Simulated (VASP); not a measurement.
## How U changes SrVO3

Aim: follow the moments and the gap of SrVO3 as U grows. The start is a cell from a database of measured crystal structures.

Method: PBEsol, spin-polarised from a ferromagnetic start (one magnetic atom a cell); plane waves and PAW (Sr_sv, V_sv, O), in the first sound run; inputs show where later runs differ, in VASP 6.6.1.

**1. The structure**

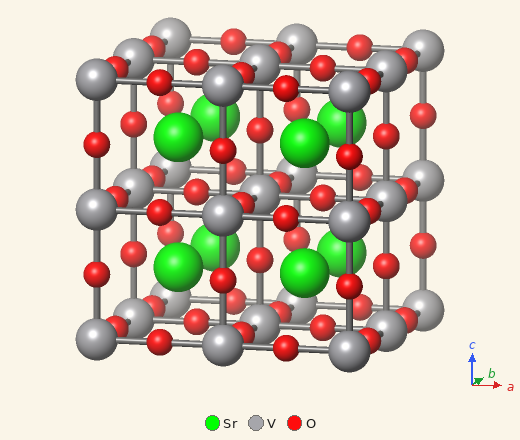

The cell as given, slightly off an axis (strontium green, vanadium grey, oxygen red). 2×2×2 cells are drawn. Some periodic images of atoms are drawn too.

**2. Series over U, U 0, J 0**

U penalises partly filled orbitals; repeating the run over U shows how far moments and gap depend on it.

INCAR reads:

```
SYSTEM = SrVO3
PREC = Accurate
ENCUT = 480
EDIFF = 1E-06
NELM = 150
ISMEAR = 0
SIGMA = 0.05
LREAL = .FALSE.
ALGO = Normal
GGA = PS
NBANDS = 29
ISPIN = 2
MAGMOM = 0 2 0 0 0
LMAXMIX = 4
LORBIT = 11
LWAVE = .FALSE.
LCHARG = .FALSE.
AMIX = 0.2
BMIX = 1E-04
AMIX_MAG = 0.8
BMIX_MAG = 1E-04
NEDOS = 1200
```

POSCAR reads:

```
SrVO3
1.0
    3.8408994000      0.0000000000      0.0000000000
    0.0000000000      3.8408994000      0.0000000000
    0.0000000000      0.0000000000      3.8408994000
Sr V O
1 1 3
Direct
    0.5000000000      0.5000000000      0.5000000000
    0.0000000000      0.0000000000      0.0000000000
    0.5000000000      0.0000000000      0.0000000000
    0.0000000000      0.5000000000      0.0000000000
    0.0000000000      0.0000000000      0.5000000000
```

KPOINTS reads:

```
Automatic mesh
0
Gamma
5 5 5
0 0 0
```

The projector-augmented-wave data sets are Sr_sv, V_sv and O (PBE family, release 64).

On the command line:

```bash
> mpirun -np 1 vasp_std
```

Output:

```text
[banner, memory and clock lines left out]
running    1 mpi-ranks, on    1 nodes
 distrk:  each k-point on    1 cores,    1 groups
 distr:  one band on    1 cores,    1 groups

 POSCAR found type information on POSCAR SrV O
 POSCAR found :  3 types and       5 ions
|                                                                             |
|               ----> ADVICE to this user running VASP <----                  |
|                                                                             |
|     You enforced a specific xc type in the INCAR file but a different       |
|     [... a line on the potential file left out ...]
|     I HOPE YOU KNOW WHAT YOU ARE DOING!                                     |
|                                                                             |

 LDA part: xc-table for (Slater+PW92), standard interpolation
 POSCAR, INCAR and KPOINTS ok, starting setup
 FFT: planning ... GRIDC
 FFT: planning ... GRID_SOFT
 FFT: planning ... GRID
 WAVECAR not read
 entering main loop
       N       E                     dE             d eps       ncg     rms          rms(c)
DAV:   1     0.368093107538E+03    0.36809E+03   -0.20711E+04  1160   0.137E+03
DAV:   2    -0.265946086924E+02   -0.39469E+03   -0.38194E+03  1340   0.404E+02
DAV:   3    -0.500981294210E+02   -0.23504E+02   -0.23316E+02  1416   0.102E+02
DAV:   4    -0.509115228218E+02   -0.81339E+00   -0.81143E+00  1852   0.136E+01
DAV:   5    -0.509199598192E+02   -0.84370E-02   -0.84356E-02  1394   0.122E+00    0.402E+01
DAV:   6    -0.419664681087E+02    0.89535E+01   -0.16081E+01  1403   0.360E+01    0.233E+01
DAV:   7    -0.416093614649E+02    0.35711E+00   -0.65153E+00  1461   0.175E+01    0.151E+01
DAV:   8    -0.422521639511E+02   -0.64280E+00   -0.67321E+00  1320   0.246E+01    0.169E+01
DAV:   9    -0.414802406332E+02    0.77192E+00   -0.10022E+00  1375   0.959E+00    0.370E+00
DAV:  10    -0.413368735393E+02    0.14337E+00   -0.41892E-01  1429   0.514E+00    0.875E-01
DAV:  11    -0.413377267234E+02   -0.85318E-03   -0.31863E-02  1372   0.119E+00    0.719E-01
DAV:  12    -0.413398041021E+02   -0.20774E-02   -0.34134E-03  1633   0.488E-01    0.585E-01
DAV:  13    -0.413368534549E+02    0.29506E-02   -0.93123E-03  1511   0.812E-01    0.276E-01
DAV:  14    -0.413369623123E+02   -0.10886E-03   -0.80089E-04  1441   0.169E-01    0.948E-02
DAV:  15    -0.413369287182E+02    0.33594E-04   -0.64308E-05  1393   0.635E-02    0.385E-02
DAV:  16    -0.413369188458E+02    0.98725E-05   -0.21751E-05  1481   0.287E-02    0.169E-02
DAV:  17    -0.413369158672E+02    0.29785E-05   -0.14857E-05  1359   0.347E-02    0.131E-02
DAV:  18    -0.413369157771E+02    0.90112E-07   -0.17931E-06   891   0.125E-02
   1 F= -.41336916E+02 E0= -.41335035E+02  d E =-.376181E-02  mag=     0.7600
```

The job ended after 38 s (1 MPI rank of AMD EPYC 7R43, shared host; peak memory 0.15 GiB).

Lines that name or quote the potential files are left out of all logs, and their timing lines are given in words.

Parts of OUTCAR (step 2):

```text
ion  position               nearest neighbor table
   1  0.500  0.500  0.500-   3 2.72   4 2.72   5 2.72   3 2.72   4 2.72   3 2.72   5 2.72   3 2.72
                             4 2.72   5 2.72   4 2.72   5 2.72   2 3.33   2 3.33   2 3.33   2 3.33
   2  0.000  0.000  0.000-   3 1.92   4 1.92   5 1.92   5 1.92   4 1.92   3 1.92   1 3.33   1 3.33
                             1 3.33   1 3.33   1 3.33   1 3.33   1 3.33   1 3.33
   3  0.500  0.000  0.000-   2 1.92   2 1.92   1 2.72   1 2.72   1 2.72   1 2.72
   4  0.000  0.500  0.000-   2 1.92   2 1.92   1 2.72   1 2.72   1 2.72   1 2.72
   5  0.000  0.000  0.500-   2 1.92   2 1.92   1 2.72   1 2.72   1 2.72   1 2.72

  LATTYP: Found a simple cubic cell.
 ALAT       =     3.8408994000

 Subroutine GETGRP returns: Found 48 space group operations
 (whereof 48 operations were pure point group operations)

The static configuration has the point symmetry O_h .

 Found     10 irreducible k-points:

   k-points           NKPTS =     10   k-points in BZ     NKDIM =     10   number of bands    NBANDS=     29

   dimension x,y,z NGX =    28 NGY =   28 NGZ =   28
   dimension x,y,z NGXF=    56 NGYF=   56 NGZF=   56

   ENCUT  =  480.0 eV  35.28 Ry    5.94 a.u.   6.86  6.86  6.86*2*pi/ulx,y,z

   NELECT =      41.0000    total number of electrons

 k-points in reciprocal lattice and weights: Automatic mesh
   0.00000000  0.00000000  0.00000000       0.008
   0.20000000  0.00000000  0.00000000       0.048
   0.40000000  0.00000000  0.00000000       0.048
   0.20000000  0.20000000  0.00000000       0.096
   0.40000000  0.20000000  0.00000000       0.192
   0.40000000  0.40000000  0.00000000       0.096
   0.20000000  0.20000000  0.20000000       0.064
   0.40000000  0.20000000  0.20000000       0.192
   0.40000000  0.40000000  0.20000000       0.192
   0.40000000  0.40000000  0.40000000       0.064

 average (electrostatic) potential at core
       1 -33.9207       2 -75.8131       3 -69.5695       4 -69.5695       5 -69.5695

 E-fermi :   6.0810

 spin component 1
 k-point     1 :       0.0000    0.0000    0.0000
  band No.  band energies     occupation
    ...
     19       3.7472      1.00000
     20       3.7472      1.00000
     21       4.7977      1.00000
     22       4.7977      1.00000
     23       4.7977      1.00000
     24       7.2038      0.00000
     25       7.2038      0.00000
     26       9.5982      0.00000
     27       9.5982      0.00000
     28      10.7061      0.00000
    ...

 k-point     2 :       0.2000    0.0000    0.0000
  band No.  band energies     occupation
    ...
     19       3.4979      1.00000
     20       3.4979      1.00000
     21       4.8373      1.00000
     22       5.7046      1.00000
     23       5.7046      1.00000
     24       7.2118      0.00000
     25       8.2816      0.00000
     26      10.2685      0.00000
     27      10.2992      0.00000
     28      11.6330      0.00000
    ...

 k-point     3 :       0.4000    0.0000    0.0000
  band No.  band energies     occupation
    ...
     17       1.6680      1.00000
     18       2.0780      1.00000
     19       3.3161      1.00000
     20       3.3161      1.00000
     21       4.9032      1.00000
     22       6.6815      0.00000
     23       6.6815      0.00000
     24       7.2200      0.00000
     25       9.3983      0.00000
     26      11.4419      0.00000
    ...

 k-point     4 :       0.2000    0.2000    0.0000
  band No.  band energies     occupation
    ...
     19       3.0236      1.00000
     20       3.2400      1.00000
     21       5.6395      1.00000
     22       5.7760      1.00000
     23       5.9742      0.99873
     24       7.7307      0.00000
     25       8.9164      0.00000
     26      10.7821      0.00000
     27      10.9441      0.00000
     28      12.0733      0.00000
    ...

 k-point     5 :       0.4000    0.2000    0.0000
  band No.  band energies     occupation
    ...
     17       2.0928      1.00000
     18       2.7050      1.00000
     19       2.7120      1.00000
     20       3.1769      1.00000
     21       5.7193      1.00000
     22       6.6690      0.00000
     23       6.6916      0.00000
     24       7.8633      0.00000
     25       9.9969      0.00000
     26      11.7599      0.00000
    ...

 k-point     6 :       0.4000    0.4000    0.0000
  band No.  band energies     occupation
    ...
     16       1.0552      1.00000
     17       2.1544      1.00000
     18       2.3711      1.00000
     19       2.5352      1.00000
     20       3.8868      1.00000
     21       6.6323      0.00000
     22       6.6733      0.00000
     23       6.9693      0.00000
     24       8.1969      0.00000
     25      11.1153      0.00000
    ...

  Total       -1.2158116     -1.2158116     -1.2158116     -0.0000000     -0.0000000     -0.0000000
  in kB      -34.3777983    -34.3777983    -34.3777983     -0.0000000     -0.0000000     -0.0000000
  external PRESSURE =     -34.3777983 kB  Pullay stress =       0.0000000 kB

  energy-cutoff  :      480.00
  volume of cell :       56.66
      direct lattice vectors                 reciprocal lattice vectors
     3.840899400  0.000000000  0.000000000     0.260355686  0.000000000  0.000000000
     0.000000000  3.840899400  0.000000000     0.000000000  0.260355686  0.000000000
     0.000000000  0.000000000  3.840899400     0.000000000  0.000000000  0.260355686

 POSITION                                       TOTAL-FORCE (eV/Angst)
 -----------------------------------------------------------------------------------
      1.92045      1.92045      1.92045         0.000000      0.000000      0.000000
      0.00000      0.00000      0.00000         0.000000      0.000000      0.000000
      1.92045      0.00000      0.00000         0.000000      0.000000      0.000000
      0.00000      1.92045      0.00000         0.000000      0.000000      0.000000
      0.00000      0.00000      1.92045         0.000000      0.000000      0.000000
 -----------------------------------------------------------------------------------
    total drift:                                0.000000      0.000000     -0.000000

  FREE ENERGIE OF THE ION-ELECTRON SYSTEM (eV)
  ---------------------------------------------------
  free  energy   TOTEN  =       -41.3369157771 eV

  energy  without entropy=      -41.3331539657  energy(sigma->0) =      -41.33503487

 total charge
# of ion       s       p       d       tot
------------------------------------------
    1        1.998   5.765   0.223   7.987
    2        2.289   6.358   2.961  11.608
    3        1.563   3.464   0.000   5.028
    4        1.563   3.464   0.000   5.028
    5        1.563   3.464   0.000   5.028
--------------------------------------------------
tot          8.977  22.516   3.184  34.678

 magnetization (x)
# of ion       s       p       d       tot
------------------------------------------
    1        0.000  -0.001   0.003   0.002
    2        0.004   0.005   0.692   0.702
    3       -0.001  -0.002   0.000  -0.002
    4       -0.001  -0.002   0.000  -0.002
    5       -0.001  -0.002   0.000  -0.002
--------------------------------------------------
tot          0.002  -0.000   0.695   0.697

[... 6 further parts left out ...]
```

The cell holds one magnetic atom, so no antiferromagnetic order fits into it. The k-mesh is coarse for a metal. LASPH is off, so gradient terms of the non-spherical density inside the spheres are left out; for open d or f shells this can shift gaps and moments. The PAW data sets were made with PBE, which is usual practice but a small mismatch for other functionals. Oxides and halides of V are often magnetic insulators, and a metal at this level, without U or exact exchange, may be an artefact.

This step gave:

- electronic cycles: 18
- electrons: 41
- free energy (TOTEN): -41.34 eV
- energy at zero smearing: -41.34 eV
- Fermi energy: 6.081 eV
- moment of the cell, from the last line of the log: 0.76 μB
- metallic: yes

Spin moment in the PAW sphere by atom:

```csv
atom,spin moment in the PAW sphere (μB)
Sr1,0.002
V2,0.702
O3,-0.002
O4,-0.002
O5,-0.002
```

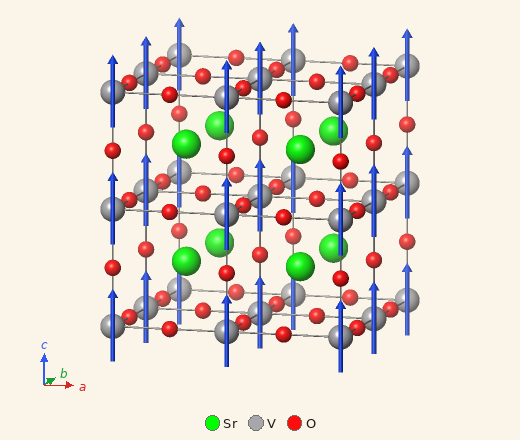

Spin moment in the PAW sphere as arrows, the longest 0.702 μB. Up and down stand for the sign. Arrows give size and sign along the axis of quantisation, drawn up and down the page. 2×2×2 cells are drawn. Some periodic images of atoms are drawn too.

Energy at zero smearing: -41.33503 eV.

[end of part 1 of 2]

[Lines on the potential files, build, host, timing and source positions are cut from VASP's logs without a mark.]

[Logs are printed without paths, hosts, clocks, repeated set-up lines and the standing remarks that a program may print on its own settings, such as how far it seeks lower states.]

[Hosts, paths, dates, database ids (printed as entryN), source tags and the programs' standing remarks are cut or masked in the printed files.]

[Runs that stopped without an error message from VASP are left out.]

[In band tables of VASP the shares of atoms and orbitals are scaled to a sum of 1 inside the atoms' spheres.]
